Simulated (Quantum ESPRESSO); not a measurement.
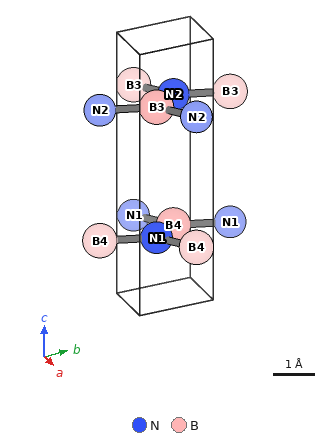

*The structure (ball-and-stick view of the cell of the calculation, seen slightly off an axis; neighbours outside the cell are drawn fainter; atoms are numbered from 1 in the order of the input).*

## BN: relaxation of cell and atoms (part 1 of 3)

System: BN (4 atoms in the cell).
Method: Kohn-Sham DFT of a periodic cell, PBEsol, PseudoDojo 0.4.1 SR PBEsol standard, no spin polarisation (Quantum ESPRESSO 7.5).

The structure derives from an entry of the Crystallography Open Database.

**Input file**
```
&CONTROL
  calculation = 'vc-relax'
  prefix = 'pwscf'
  outdir = './tmp'
  pseudo_dir = './pseudo'
  tprnfor = .true.
  tstress = .true.
  disk_io = 'low'
  nstep = 40
  forc_conv_thr = 0.0004
  etot_conv_thr = 1d-05
/
&SYSTEM
  ibrav = 0
  nat = 4
  ntyp = 2
  ecutwfc = 84
  nbnd = 14
  occupations = 'smearing'
  smearing = 'fd'
  degauss = 0.00367493
/
&ELECTRONS
  conv_thr = 8d-10
  electron_maxstep = 120
  mixing_beta = 0.5
/
&IONS
  ion_dynamics = 'bfgs'
/
&CELL
  cell_dynamics = 'bfgs'
  press = 0
  press_conv_thr = 0.3
/
ATOMIC_SPECIES
N     14.0070 N.upf
B     10.8100 B.upf
CELL_PARAMETERS angstrom
   2.4982400000    0.0000000000    0.0000000000
  -1.2491200000    2.1635393048    0.0000000000
   0.0000000000    0.0000000000    6.6357000000
ATOMIC_POSITIONS angstrom
N      1.2491200001    0.7211797682    1.6589250000
N     -0.0000000001    1.4423595366    4.9767750000
B      1.2491200001    0.7211797682    4.9767750000
B     -0.0000000001    1.4423595366    1.6589250000
K_POINTS automatic
12 12 4 0 0 0
```

Launched with:
```bash
OMP_NUM_THREADS=1 pw.x -in pw.in > pw.out
```

**The program's output**
```
This program is part of the open-source Quantum ESPRESSO suite
     for quantum simulation of materials; please cite
         "P. Giannozzi et al., J. Phys.:Condens. Matter 21 395502 (2009);
         "P. Giannozzi et al., J. Phys.:Condens. Matter 29 465901 (2017);
         "P. Giannozzi et al., J. Chem. Phys. 152 154105 (2020);
          URL
     in publications or presentations arising from this work. More details at

     Message from routine setup:
     using ibrav=0 with symmetry is DISCOURAGED, use correct ibrav instead

     G-vector sticks info
     --------------------
     sticks:   dense  smooth     PW     G-vecs:    dense   smooth      PW
     Sum         511     511    163                25183    25183    4199

     Using Slab Decomposition

     bravais-lattice index     =            0
     lattice parameter (alat)  =       4.7210  a.u.
     unit-cell volume          =     242.0373 (a.u.)^3
     number of atoms/cell      =            4
     number of atomic types    =            2
     number of electrons       =        16.00
     number of Kohn-Sham states=           14
     kinetic-energy cutoff     =      84.0000  Ry
     charge density cutoff     =     336.0000  Ry
     scf convergence threshold =      8.0E-10
     mixing beta               =       0.5000
     number of iterations used =            8  plain     mixing
     energy convergence thresh.=      1.0E-05
     force convergence thresh. =      4.0E-04
     press convergence thresh. =      3.0E-01
     Exchange-correlation= PBESOL
                           (   1   4  10   8   0   0   0)
     nstep                     =           40

     celldm(1)=   4.720989  celldm(2)=   0.000000  celldm(3)=   0.000000
     celldm(4)=   0.000000  celldm(5)=   0.000000  celldm(6)=   0.000000

     crystal axes: (cart. coord. in units of alat)
               a(1) = (   1.000000   0.000000   0.000000 )
               a(2) = (  -0.500000   0.866025   0.000000 )
               a(3) = (   0.000000   0.000000   2.656150 )

     reciprocal axes: (cart. coord. in units 2 pi/alat)
               b(1) = (  1.000000  0.577350 -0.000000 )
               b(2) = (  0.000000  1.154701  0.000000 )
               b(3) = (  0.000000 -0.000000  0.376485 )

     PseudoPot. # 1 for N  read from file:
     N.upf
     Pseudo is Norm-conserving + core correction, Zval =  5.0
     Generated using ONCVPSP code by D. R. Hamann
     Using radial grid of 1058 points,  4 beta functions with:
                l(1) =   0
                l(2) =   0
                l(3) =   1
                l(4) =   1

     PseudoPot. # 2 for B  read from file:
     B.upf
     Pseudo is Norm-conserving + core correction, Zval =  3.0
     Generated using ONCVPSP code by D. R. Hamann
     Using radial grid of 1534 points,  4 beta functions with:
                l(1) =   0
                l(2) =   0
                l(3) =   1
                l(4) =   1

     atomic species   valence    mass     pseudopotential
     N                 5.00    14.00700     N ( 1.00)
     B                 3.00    10.81000     B ( 1.00)

     24 Sym. Ops., with inversion, found (12 have fractional translation)

   Cartesian axes

     site n.     atom                  positions (alat units)
         1        N      tau(   1) = (   0.5000000   0.2886751   0.6640375  )
         2        N      tau(   2) = (  -0.0000000   0.5773503   1.9921124  )
         3        B      tau(   3) = (   0.5000000   0.2886751   1.9921124  )
         4        B      tau(   4) = (  -0.0000000   0.5773503   0.6640375  )

     number of k points=    57  Fermi-Dirac smearing, width (Ry)=  0.0037
                       cart. coord. in units 2pi/alat
        k(    1) = (   0.0000000   0.0000000   0.0000000), wk =   0.0034722
        k(    2) = (   0.0000000   0.0000000   0.0941212), wk =   0.0069444
        k(    3) = (   0.0000000   0.0000000  -0.1882424), wk =   0.0034722
        k(    4) = (   0.0000000   0.0962250   0.0000000), wk =   0.0208333
        k(    5) = (   0.0000000   0.0962250   0.0941212), wk =   0.0416667
        k(    6) = (   0.0000000   0.0962250  -0.1882424), wk =   0.0208333
        k(    7) = (   0.0000000   0.1924501   0.0000000), wk =   0.0208333
        k(    8) = (   0.0000000   0.1924501   0.0941212), wk =   0.0416667
        k(    9) = (   0.0000000   0.1924501  -0.1882424), wk =   0.0208333
        k(   10) = (   0.0000000   0.2886751   0.0000000), wk =   0.0208333
        k(   11) = (   0.0000000   0.2886751   0.0941212), wk =   0.0416667
        k(   12) = (   0.0000000   0.2886751  -0.1882424), wk =   0.0208333
        k(   13) = (   0.0000000   0.3849002   0.0000000), wk =   0.0208333
        k(   14) = (   0.0000000   0.3849002   0.0941212), wk =   0.0416667
        k(   15) = (   0.0000000   0.3849002  -0.1882424), wk =   0.0208333
        k(   16) = (   0.0000000   0.4811252   0.0000000), wk =   0.0208333
        k(   17) = (   0.0000000   0.4811252   0.0941212), wk =   0.0416667
        k(   18) = (   0.0000000   0.4811252  -0.1882424), wk =   0.0208333
        k(   19) = (   0.0000000  -0.5773503   0.0000000), wk =   0.0104167
        k(   20) = (   0.0000000  -0.5773503   0.0941212), wk =   0.0208333
        k(   21) = (   0.0000000  -0.5773503  -0.1882424), wk =   0.0104167
        k(   22) = (   0.0833333   0.1443376   0.0000000), wk =   0.0208333
        k(   23) = (   0.0833333   0.1443376   0.0941212), wk =   0.0416667
        k(   24) = (   0.0833333   0.1443376  -0.1882424), wk =   0.0208333
        k(   25) = (   0.0833333   0.2405626   0.0000000), wk =   0.0416667
        k(   26) = (   0.0833333   0.2405626   0.0941212), wk =   0.0833333
        k(   27) = (   0.0833333   0.2405626  -0.1882424), wk =   0.0416667
        k(   28) = (   0.0833333   0.3367877   0.0000000), wk =   0.0416667
        k(   29) = (   0.0833333   0.3367877   0.0941212), wk =   0.0833333
        k(   30) = (   0.0833333   0.3367877  -0.1882424), wk =   0.0416667
        k(   31) = (   0.0833333   0.4330127   0.0000000), wk =   0.0416667
        k(   32) = (   0.0833333   0.4330127   0.0941212), wk =   0.0833333
        k(   33) = (   0.0833333   0.4330127  -0.1882424), wk =   0.0416667
        k(   34) = (   0.0833333   0.5292377   0.0000000), wk =   0.0416667
        k(   35) = (   0.0833333   0.5292377   0.0941212), wk =   0.0833333
        k(   36) = (   0.0833333   0.5292377  -0.1882424), wk =   0.0416667
        k(   37) = (   0.1666667   0.2886751   0.0000000), wk =   0.0208333
        k(   38) = (   0.1666667   0.2886751   0.0941212), wk =   0.0416667
        k(   39) = (   0.1666667   0.2886751  -0.1882424), wk =   0.0208333
        k(   40) = (   0.1666667   0.3849002   0.0000000), wk =   0.0416667
        k(   41) = (   0.1666667   0.3849002   0.0941212), wk =   0.0833333
        k(   42) = (   0.1666667   0.3849002  -0.1882424), wk =   0.0416667
        k(   43) = (   0.1666667   0.4811252   0.0000000), wk =   0.0416667
        k(   44) = (   0.1666667   0.4811252   0.0941212), wk =   0.0833333
        k(   45) = (   0.1666667   0.4811252  -0.1882424), wk =   0.0416667
        k(   46) = (   0.1666667   0.5773503   0.0000000), wk =   0.0208333
        k(   47) = (   0.1666667   0.5773503   0.0941212), wk =   0.0416667
        k(   48) = (   0.1666667   0.5773503  -0.1882424), wk =   0.0208333
        k(   49) = (   0.2500000   0.4330127   0.0000000), wk =   0.0208333
        k(   50) = (   0.2500000   0.4330127   0.0941212), wk =   0.0416667
        k(   51) = (   0.2500000   0.4330127  -0.1882424), wk =   0.0208333
        k(   52) = (   0.2500000   0.5292377   0.0000000), wk =   0.0416667
        k(   53) = (   0.2500000   0.5292377   0.0941212), wk =   0.0833333
        k(   54) = (   0.2500000   0.5292377  -0.1882424), wk =   0.0416667
        k(   55) = (   0.3333333   0.5773503   0.0000000), wk =   0.0069444
        k(   56) = (   0.3333333   0.5773503   0.0941212), wk =   0.0138889
        k(   57) = (   0.3333333   0.5773503  -0.1882424), wk =   0.0069444

     Dense  grid:    25183 G-vectors     FFT dimensions: (  27,  27,  80)

     Initial potential from superposition of free atoms

     starting charge      15.9995, renormalised to      16.0000
     Starting wfcs are   16 randomized atomic wfcs

     Self-consistent Calculation

     iteration #  1     ecut=    84.00 Ry     beta= 0.50
     Davidson diagonalization with overlap
     ethr =  1.00E-02,  avg # of iterations =  5.9

     total energy              =     -53.32709660 Ry
     estimated scf accuracy    <       0.73289308 Ry

     iteration #  2     ecut=    84.00 Ry     beta= 0.50
     Davidson diagonalization with overlap
     ethr =  4.58E-03,  avg # of iterations =  2.1

     total energy              =     -53.47322508 Ry
     estimated scf accuracy    <       0.06395276 Ry

     iteration #  3     ecut=    84.00 Ry     beta= 0.50
     Davidson diagonalization with overlap
     ethr =  4.00E-04,  avg # of iterations =  3.1

     total energy              =     -53.47753812 Ry
     estimated scf accuracy    <       0.00859986 Ry

     iteration #  4     ecut=    84.00 Ry     beta= 0.50
     Davidson diagonalization with overlap
     ethr =  5.37E-05,  avg # of iterations =  4.2

     total energy              =     -53.47849547 Ry
     estimated scf accuracy    <       0.00095002 Ry

     iteration #  5     ecut=    84.00 Ry     beta= 0.50
     Davidson diagonalization with overlap
     ethr =  5.94E-06,  avg # of iterations =  4.3

     total energy              =     -53.47872390 Ry
     estimated scf accuracy    <       0.00011790 Ry

     iteration #  6     ecut=    84.00 Ry     beta= 0.50
     Davidson diagonalization with overlap
     ethr =  7.37E-07,  avg # of iterations =  2.0

     total energy              =     -53.47874111 Ry
     estimated scf accuracy    <       0.00000104 Ry

     iteration #  7     ecut=    84.00 Ry     beta= 0.50
     Davidson diagonalization with overlap
     ethr =  6.47E-09,  avg # of iterations =  3.8

     total energy              =     -53.47874212 Ry
     estimated scf accuracy    <       0.00000016 Ry

     iteration #  8     ecut=    84.00 Ry     beta= 0.50
     Davidson diagonalization with overlap
     ethr =  1.03E-09,  avg # of iterations =  1.6

     total energy              =     -53.47874213 Ry
     estimated scf accuracy    <       0.00000001 Ry

     iteration #  9     ecut=    84.00 Ry     beta= 0.50
     Davidson diagonalization with overlap
     ethr =  6.70E-11,  avg # of iterations =  2.9

     End of self-consistent calculation

          k = 0.0000 0.0000 0.0000 (  3097 PWs)   bands (ev):

   -13.0896 -12.7845  -1.6270   0.5503   3.4015   3.4015   3.4388   3.4388
     9.7875  14.8931  16.3722  16.3723  16.4993  16.4995

          k = 0.0000 0.0000 0.0941 (  3109 PWs)   bands (ev):

   -13.0474 -12.8318  -1.3625   0.1542   3.4069   3.4069   3.4333   3.4333
    10.4999  14.0048  16.3904  16.3904  16.4802  16.4803

          k = 0.0000 0.0000-0.1882 (  3120 PWs)   bands (ev):

   -12.9422 -12.9422  -0.6655  -0.6655   3.4201   3.4201   3.4201   3.4201
    12.1904  12.1904  16.4348  16.4348  16.4348  16.4349

          k = 0.0000 0.0962 0.0000 (  3116 PWs)   bands (ev):

   -12.9522 -12.6518  -1.4380   0.7199   2.8409   2.8736   3.1362   3.1779
    10.0347  14.8114  16.2012  16.4049  16.9718  17.0964

          k = 0.0000 0.0962 0.0941 (  3125 PWs)   bands (ev):

   -12.9106 -12.6983  -1.1760   0.3269   2.8473   2.8720   3.1423   3.1718
    10.7293  14.0563  16.2519  16.3894  16.9895  17.0773

          k = 0.0000 0.0962-0.1882 (  3122 PWs)   bands (ev):

   -12.8069 -12.8069  -0.4854  -0.4854   2.8615   2.8615   3.1570   3.1570
    12.3656  12.3656  16.3305  16.3305  17.0329  17.0331

          k = 0.0000 0.1925 0.0000 (  3142 PWs)   bands (ev):

   -12.5469 -12.2609  -0.8779   1.2186   1.4165   1.4568   2.4921   2.5422
    10.6862  14.4444  15.7889  15.8734  16.3028  18.5983

          k = 0.0000 0.1925 0.0941 (  3136 PWs)   bands (ev):

   -12.5071 -12.3051  -0.6250   0.8220   1.4286   1.4727   2.4994   2.5348
    11.3192  13.9950  15.8449  15.9452  16.3633  17.8418

          k = 0.0000 0.1925-0.1882 (  3124 PWs)   bands (ev):

   -12.4083 -12.4083   0.0402   0.0402   1.4546   1.4546   2.5171   2.5171
    12.7415  12.7415  15.9472  15.9472  16.8181  16.8181

          k = 0.0000 0.2887 0.0000 (  3160 PWs)   bands (ev):

   -11.8995 -11.6391  -0.3969  -0.3345   0.0288   1.7475   1.8047   2.0085
    11.6306  13.4606  14.0285  15.3691  16.2059  19.8593

          k = 0.0000 0.2887 0.0941 (  3140 PWs)   bands (ev):

   -11.8632 -11.6791  -0.4051  -0.3510   0.2936   1.6679   1.7558   1.7963
    12.0577  13.3346  14.2784  15.3604  16.2204  18.0924

          k = 0.0000 0.2887-0.1882 (  3138 PWs)   bands (ev):

   -11.7729 -11.7729  -0.3855  -0.3855   0.9405   0.9405   1.7760   1.7760
    12.8216  12.8216  15.0558  15.0558  16.5777  16.5777

          k = 0.0000 0.3849 0.0000 (  3156 PWs)   bands (ev):

   -11.0755 -10.8562  -2.2075  -2.1238   1.1089   1.1711   1.2184   2.9926
    11.5644  12.4100  12.7724  15.0329  16.2121  20.4026

          k = 0.0000 0.3849 0.0941 (  3155 PWs)   bands (ev):

   -11.0445 -10.8895  -2.1990  -2.1393   1.1179   1.1619   1.4490   2.6941
    11.5163  12.1068  13.6070  15.0119  16.2914  18.4620

          k = 0.0000 0.3849-0.1882 (  3136 PWs)   bands (ev):

   -10.9683 -10.9683  -2.1726  -2.1726   1.1399   1.1399   2.0387   2.0387
    11.7170  11.7170  14.6973  14.6973  16.9131  16.9131

          k = 0.0000 0.4811 0.0000 (  3158 PWs)   bands (ev):

   -10.2452 -10.0957  -3.6556  -3.5712   0.6904   0.7554   2.5046   3.9105
     9.7164  10.9939  13.8381  14.8204  16.5473  19.5027

          k = 0.0000 0.4811 0.0941 (  3152 PWs)   bands (ev):

   -10.2237 -10.1180  -3.6465  -3.5866   0.6998   0.7458   2.6989   3.6936
     9.7986  10.6952  14.2197  14.8202  16.8035  18.7041

          k = 0.0000 0.4811-0.1882 (  3158 PWs)   bands (ev):
```

The PBEsol cell relaxation behind this (4 atoms in its input) took 5.9 min (wall time) on one thread of Arm Neoverse V1. The host was shared with other jobs, which can slow a run.
